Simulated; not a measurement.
**Single-point calculation, with input and output: C (part 1 of 2)**

- system: C (slab, 48 atoms in the cell)
- method: DFT PBE+D3(BJ), scalar-relativistic, plane waves, PAW, no spin polarisation

The structure derives from an entry of the Crystallography Open Database. It belongs to a series of runs on one base structure; here: the slab at its places in the relaxed adsorbed structure.

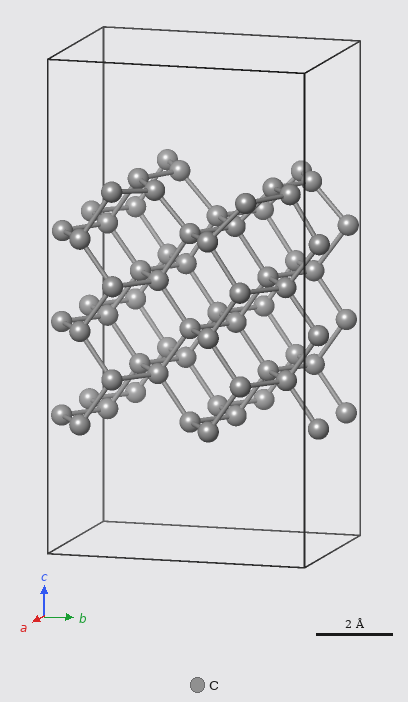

**Figure 1.** The structure as given in the input (ball-and-stick view of the cell of the calculation, with the vacuum cut short, seen slightly off an axis). Near neighbours in the crystal (not all of them lie inside the picture): C has 3 C at 1.41 to 1.58 Å; C has 4 C at 1.48 to 1.60 Å.

Results in brief

- outcome: converged
- electrons treated: 192
- free energy: −12017.6852 eV
- work function, top face: 5.62 eV
- work function, bottom face: 5.98 eV
- Fermi energy: 0.283 eV
- gap on the k-point mesh: none (metallic)
- work function (upper face): 5.62 eV
- largest force (length of the vector): 4.730 eV/Å
- hardware: 4 threads of AMD EPYC (Zen 5), 16 GiB of memory available, shared host
- wall time: 11 s (CPU time 33 s)
- peak memory: 2.1 GiB

The input
```yaml
crystal:
  lattice:
    - [5.0301999808, 0.0, 0.0]
    - [0.0, 7.1137770343, 0.0]
    - [0.0, 0.0, 24.287749976]
  atoms:
    - { symbol: C, position: [0.25, 0.5, 0.3293841549] }
    - { symbol: C, position: [0.25, 0.0, 0.3293841549] }
    - { symbol: C, position: [0.75, 0.5, 0.3293841549] }
    - { symbol: C, position: [0.75, 0.0, 0.3293841549] }
    - { symbol: C, position: [0.5, 0.625, 0.3293841549] }
    - { symbol: C, position: [0.5, 0.125, 0.3293841549] }
    - { symbol: C, position: [0.0, 0.625, 0.3293841549] }
    - { symbol: C, position: [0.0, 0.125, 0.3293841549] }
    - { symbol: C, position: [0.5, 0.75, 0.3811612852] }
    - { symbol: C, position: [0.5, 0.25, 0.3811612852] }
    - { symbol: C, position: [0.0, 0.75, 0.3811612852] }
    - { symbol: C, position: [0.0, 0.25, 0.3811612852] }
    - { symbol: C, position: [0.75, 0.875, 0.3811612852] }
    - { symbol: C, position: [0.75, 0.375, 0.3811612852] }
    - { symbol: C, position: [0.25, 0.875, 0.3811612852] }
    - { symbol: C, position: [0.25, 0.375, 0.3811612852] }
    - { symbol: C, position: [0.75, 0.0, 0.4329384155] }
    - { symbol: C, position: [0.75, 0.5, 0.4329384155] }
    - { symbol: C, position: [0.25, 0.0, 0.4329384155] }
    - { symbol: C, position: [0.25, 0.5, 0.4329384155] }
    - { symbol: C, position: [0.0, 0.125, 0.4329384155] }
    - { symbol: C, position: [0.0, 0.625, 0.4329384155] }
    - { symbol: C, position: [0.5, 0.125, 0.4329384155] }
    - { symbol: C, position: [0.5, 0.625, 0.4329384155] }
    - { symbol: C, position: [0.0004635212, 0.2521127601, 0.4844639177] }
    - { symbol: C, position: [0.0007686762, 0.7485770844, 0.4850867632] }
    - { symbol: C, position: [0.4995177013, 0.2521781277, 0.4843057818] }
    - { symbol: C, position: [0.4993112618, 0.7486304898, 0.4849424427] }
    - { symbol: C, position: [0.249833207, 0.376158179, 0.4849807242] }
    - { symbol: C, position: [0.2498646514, 0.8735538445, 0.4849213981] }
    - { symbol: C, position: [0.7499321395, 0.3758052621, 0.4843852802] }
    - { symbol: C, position: [0.7503712009, 0.8730633054, 0.4841860027] }
    - { symbol: C, position: [0.2504194279, 0.4970107664, 0.5399403156] }
    - { symbol: C, position: [0.2495948356, 0.0073357232, 0.537455271] }
    - { symbol: C, position: [0.7502217135, 0.4995021372, 0.5382165033] }
    - { symbol: C, position: [0.749748216, 0.0031387673, 0.533795993] }
    - { symbol: C, position: [0.5005666918, 0.6211993924, 0.5391467434] }
    - { symbol: C, position: [0.5013572275, 0.1243752841, 0.5352765535] }
    - { symbol: C, position: [-0.0026210179, 0.6219244502, 0.53973729] }
    - { symbol: C, position: [-3.3415e-06, 0.1252610512, 0.5352133007] }
    - { symbol: C, position: [0.493644997, 0.7675695402, 0.5836643194] }
    - { symbol: C, position: [0.5140316598, 0.2470092919, 0.5868383229] }
    - { symbol: C, position: [-0.002972863, 0.7702065561, 0.584675176] }
    - { symbol: C, position: [-0.0026124619, 0.2483462035, 0.5891216219] }
    - { symbol: C, position: [0.7406477615, 0.8876099569, 0.5870791436] }
    - { symbol: C, position: [0.7505324966, 0.3620042119, 0.5840771465] }
    - { symbol: C, position: [0.2449866704, 0.8635010759, 0.5835955281] }
    - { symbol: C, position: [0.2562841635, 0.3528668951, 0.5878652052] }
basis:
  ecutwfc: 420
kpoints:
  mp_grid: { grid: [3, 2, 1] }
hamiltonian:
  xc: pbe
  dispersion: d3bj
scf:
  occupations: { method: gaussian, width: 0.05 }
output:
  forces: true
  eigenvalues: true
  write_density: true
  volumetric_format: npy
efield:
  axis: 3
  dipole_correction: true
  ramp_width: 0.04
```

Launch command:
```bash
dft run input.yaml --threads 4 --pin off --max-ram 12288MiB --backend cpu --events-out ev --progress --plain --runs-dir out
```

What the program printed
```
Engine: dft, x86_64-unknown-linux-gnu
Pseudopotentials: kind: paw
Pseudopotential: C, paw, valence charge 4, recommended cutoff 420 eV (normal), C.paw
Functional definition: PBE
  parameter kappa = 0.804
  parameter beta = 0.06672455060314922
  exchange = pbe_x(kappa = kappa, mu = beta*pi^2/3)
  correlation = pbe_c(beta = beta)
Crystal: 48 atoms, lattice volume = 869.106 Å³
Basis set: ecut = 420 eV, 17007 PW (Γ), exchange–correlation on 72×96×360 points (8 copies of the dense FFT grid, shifted against one another)
Bands: 144, of which v1, the nominal top of the filled ones, is band 96 counted from 1 (95 counted from 0)
Symmetry: 1 space group operations
Space group: P1 (ITA 1), of the structure as read, at distance tolerance 9.5e-5 Å
k-points: 4 of 6 (time reversal used)
Non-local potential: C, projectors of the file, l = 0: 2, l = 1: 2, l = 2: 1
PAW form: soft (Blöchl's): semilocal exchange-correlation on the pseudo side does not see the compensation charge
PAW one-centre angular grid: C, 110 points (default); XC on 64 Gauss nodes
Initial density: superposition of atomic densities (neutral atoms: chi_scale 0, normalization atom), corrected by the library's trained network
Initial wavefunctions: pseudopotential atomic-orbital guess
Functional: x = pbe(κ = 0.804, μ = 0.2195149727645171), c = pbe(β = 0.06672455060314922)
SCF iter   1: F=—  HF=-12018.415872 eV  |F-HF|=—  |Δ(HF+E_count)|=         —  Δρ=1.32e-2  dr2=6.02e0  ethr=1.77e-3  p=0.048 e·Å  D=1.01e-2 V/Å  ΔV_dip=-0.25 eV  dr2_dipole=2.93e-1  V_vac-E_F(+/−)=4.95/5.19 eV  ⟨swp⟩=16.0  Hψ=4835  notcnv=0  defer=106
efield: sawtooth ramp at fractional position 0.9393 (placed from the atoms, in the widest stretch of the axis that holds none; the zero of the levels goes with the place), width 0.0400; the density the first Hamiltonian is built on has a dipole p = 0.048 e·Å; the dipole correction subtracts the counter field D = 1.01e-2 V/Å, which shifts the + side's vacuum level by -0.25 eV against the − side's; the planar-averaged density in the ramp window peaks in size at 5.2e-6 e/Å³
preconditioner: auto → LDOS  [insulator: Δε(μ)=0.064 eV  Ē_g=15.018 eV  σ=0.050 eV  W_gap=0.63  n_scr=134 (ndim 8)  ℏωp=17.5 eV  f_vac=0.607  D(μ)=10.54/eV (n_scr^D=42)  ε∞_Penn≈2.4  β→1.0]
SCF iter   2: F=—  HF=-12017.819576 eV  |F-HF|=—  |Δ(HF+E_count)|=   5.96e-1  Δρ=8.11e-3  dr2=2.00e0  ethr=1.77e-3  p=0.027 e·Å  D=5.71e-3 V/Å  ΔV_dip=-0.14 eV  dr2_dipole=5.72e-1  V_vac-E_F(+/−)=5.55/5.69 eV  ⟨swp⟩=2.0  Hψ=826  notcnv=0  defer=159
SCF iter   3: F=—  HF=-12017.738405 eV  |F-HF|=—  |Δ(HF+E_count)|=   8.12e-2  Δρ=3.40e-3  dr2=3.93e-1  ethr=1.04e-3  p=0.045 e·Å  D=9.41e-3 V/Å  ΔV_dip=-0.23 eV  dr2_dipole=8.59e-3  V_vac-E_F(+/−)=5.49/5.72 eV  ⟨swp⟩=2.5  Hψ=579  notcnv=0  defer=160
SCF iter   4: F=—  HF=-12017.698745 eV  |F-HF|=—  |Δ(HF+E_count)|=   3.97e-2  Δρ=1.99e-3  dr2=1.81e-1  ethr=2.05e-4  p=0.050 e·Å  D=1.04e-2 V/Å  ΔV_dip=-0.25 eV  dr2_dipole=4.28e-2  V_vac-E_F(+/−)=5.59/5.84 eV  ⟨swp⟩=2.0  Hψ=640  notcnv=0  defer=160
SCF iter   5: F=—  HF=-12017.687042 eV  |F-HF|=—  |Δ(HF+E_count)|=   1.17e-2  Δρ=1.33e-3  dr2=1.21e-1  ethr=9.42e-5  p=0.058 e·Å  D=1.20e-2 V/Å  ΔV_dip=-0.29 eV  dr2_dipole=4.72e-2  V_vac-E_F(+/−)=5.64/5.93 eV  ⟨swp⟩=1.5  Hψ=609  notcnv=0  defer=160
SCF iter   6: F=—  HF=-12017.684732 eV  |F-HF|=—  |Δ(HF+E_count)|=   2.31e-3  Δρ=7.34e-4  dr2=1.49e-2  ethr=6.31e-5  p=0.066 e·Å  D=1.37e-2 V/Å  ΔV_dip=-0.33 eV  dr2_dipole=4.24e-3  V_vac-E_F(+/−)=5.63/5.96 eV  ⟨swp⟩=1.2  Hψ=417  notcnv=0  defer=160
SCF iter   7: F=—  HF=-12017.683983 eV  |F-HF|=—  |Δ(HF+E_count)|=   7.48e-4  Δρ=2.21e-4  dr2=1.32e-3  ethr=7.79e-6  p=0.070 e·Å  D=1.45e-2 V/Å  ΔV_dip=-0.35 eV  dr2_dipole=3.60e-4  V_vac-E_F(+/−)=5.63/5.98 eV  ⟨swp⟩=2.0  Hψ=657  notcnv=0  defer=160
SCF iter   8: F=—  HF=-12017.684011 eV  |F-HF|=—  |Δ(HF+E_count)|=   2.79e-5  Δρ=1.12e-4  dr2=1.52e-4  ethr=6.90e-7  p=0.070 e·Å  D=1.47e-2 V/Å  ΔV_dip=-0.36 eV  dr2_dipole=5.31e-9  V_vac-E_F(+/−)=5.62/5.98 eV  ⟨swp⟩=2.0  Hψ=745  notcnv=0  defer=160
SCF iter   9: F=—  HF=-12017.684038 eV  |F-HF|=—  |Δ(HF+E_count)|=   2.72e-5  Δρ=5.31e-5  dr2=4.42e-5  ethr=7.90e-8  p=0.070 e·Å  D=1.47e-2 V/Å  ΔV_dip=-0.36 eV  dr2_dipole=5.55e-7  V_vac-E_F(+/−)=5.62/5.98 eV  ⟨swp⟩=2.5  Hψ=731  notcnv=0  defer=160
SCF iter  10: F=—  HF=-12017.685221 eV  |F-HF|=—  |Δ(HF+E_count)|=   1.18e-3  Δρ=2.57e-5  dr2=1.02e-5  ethr=2.30e-8  p=0.070 e·Å  D=1.47e-2 V/Å  ΔV_dip=-0.36 eV  dr2_dipole=1.74e-8  V_vac-E_F(+/−)=5.62/5.98 eV  ⟨swp⟩=3.0  Hψ=751  notcnv=0  defer=160
SCF iter  11: F=—  HF=-12017.685224 eV  |F-HF|=—  |Δ(HF+E_count)|=   3.06e-6  Δρ=1.22e-5  dr2=2.31e-6  ethr=5.31e-9  p=0.070 e·Å  D=1.46e-2 V/Å  ΔV_dip=-0.36 eV  dr2_dipole=3.24e-9  V_vac-E_F(+/−)=5.62/5.98 eV  ⟨swp⟩=2.8  Hψ=761  notcnv=0  defer=160
SCF iter  12: F=—  HF=-12017.685226 eV  |F-HF|=—  |Δ(HF+E_count)|=   1.38e-6  Δρ=5.68e-6  dr2=4.52e-7  ethr=1.20e-9  p=0.070 e·Å  D=1.46e-2 V/Å  ΔV_dip=-0.36 eV  dr2_dipole=2.54e-9  V_vac-E_F(+/−)=5.62/5.98 eV  ⟨swp⟩=2.0  Hψ=641  notcnv=0  defer=160
iter 13 met the thresholds in force, and the SCF goes on: an eigenvalue changes by 11.21 meV, over its tolerance of 10.00 meV (output.eigenvalues, Limitations)
SCF iter  13: F=-12017.685226 eV  HF=-12017.685226 eV  |F-HF|=3.62e-7  |Δ(HF+E_count)|=   3.46e-7  Δρ=2.51e-6  dr2=8.41e-8  ethr=5.21e-11  p=0.070 e·Å  D=1.46e-2 V/Å  ΔV_dip=-0.36 eV  dr2_dipole=1.49e-10  V_vac-E_F(+/−)=5.62/5.98 eV  ⟨swp⟩=25.0  Hψ=5108  notcnv=0
SCF iter  14: F=-12017.685226 eV  HF=-12017.685226 eV  |F-HF|=7.71e-8  |Δ(HF+E_count)|=   3.27e-7  Δρ=1.20e-6  dr2=2.07e-8  ethr=4.38e-11  p=0.070 e·Å  D=1.46e-2 V/Å  ΔV_dip=-0.36 eV  dr2_dipole=3.71e-11  V_vac-E_F(+/−)=5.62/5.98 eV  ⟨swp⟩=9.5  Hψ=2649  notcnv=0
SCF 1 converged in 14 iterations: F = -12017.685226 eV  dr2 = 2.07e-8
  greatest PAW one-centre occupation: 0.664 electrons in one spin orbital (limit 2), on the C atom at site 46 (counted from 0), in its partial waves of l = 0
```

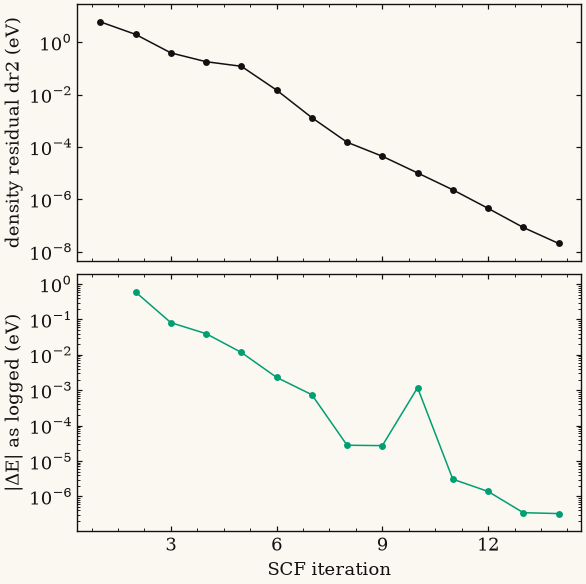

**Figure 2.** Convergence of the self-consistent field: density residual dr2 and size of the energy change against the SCF iteration. The residual falls at every step.

```
SCF converged after 14 iterations
an eigenvalue changed by more than its tolerance at an iteration that met the thresholds in force, so the SCF went on 1 time: the last check found none over its tolerance
Free energy (F): -12017.685226 eV
Harris-Foulkes:  -12017.685226 eV  (|F-HF|=7.71e-8)
Internal energy: -12017.663700 eV  (E = F + TS)
E sigma→0 (E₀):  -12017.674463 eV
Entropy (-TS):   -0.021527 eV (-0.448 meV/atom)
Fermi energy:    0.282789 eV
Dipole field:    D = 0.014629 V/Å  (p = 0.070264 e·Å, saw-weighted, corrected)
Work function:   Φ+ = 5.6228 eV   Φ− = 5.9781 eV
Levels:          The Fermi level and band energies are counted from a zero that moves with the ramp; work functions are not
--- Per-component energies (eV) ---
  E_band       = -1655.886563
  E_kinetic    = 4353.304536
  E_local      = -182857.970394  (includes V_loc(G=0)·N_el)
  E_nonlocal   = 1282.824653
  E_hartree    = 89370.093576
  E_xc         = -2308.131387
  E_vxc        = -2861.885880  (∫ρ·V_xc dr)
  E_paw        = -4756.873424  (= ΣΔE_a)
  E_vpaw       = -312.398133  (= ΣTr[D̂ρ^β])
  E_aug_tail   = 0.000377  (compensation charges beyond the density's cutoff)
  E_efield     = 0.000514  (sawtooth field / dipole correction)
  E_vefield    = 0.048351  (∫n·V_field dr)
  E_ewald      = 82906.603006
  E_disp       = -7.515157  (pairwise vdW)
  E_smearing   = -0.021527  (= −TS)
  E_closure    = 0.000000  (closes the sum)
  Σ components = -12017.685226   (vs F -12017.685226, Δ=0.00e0)
```
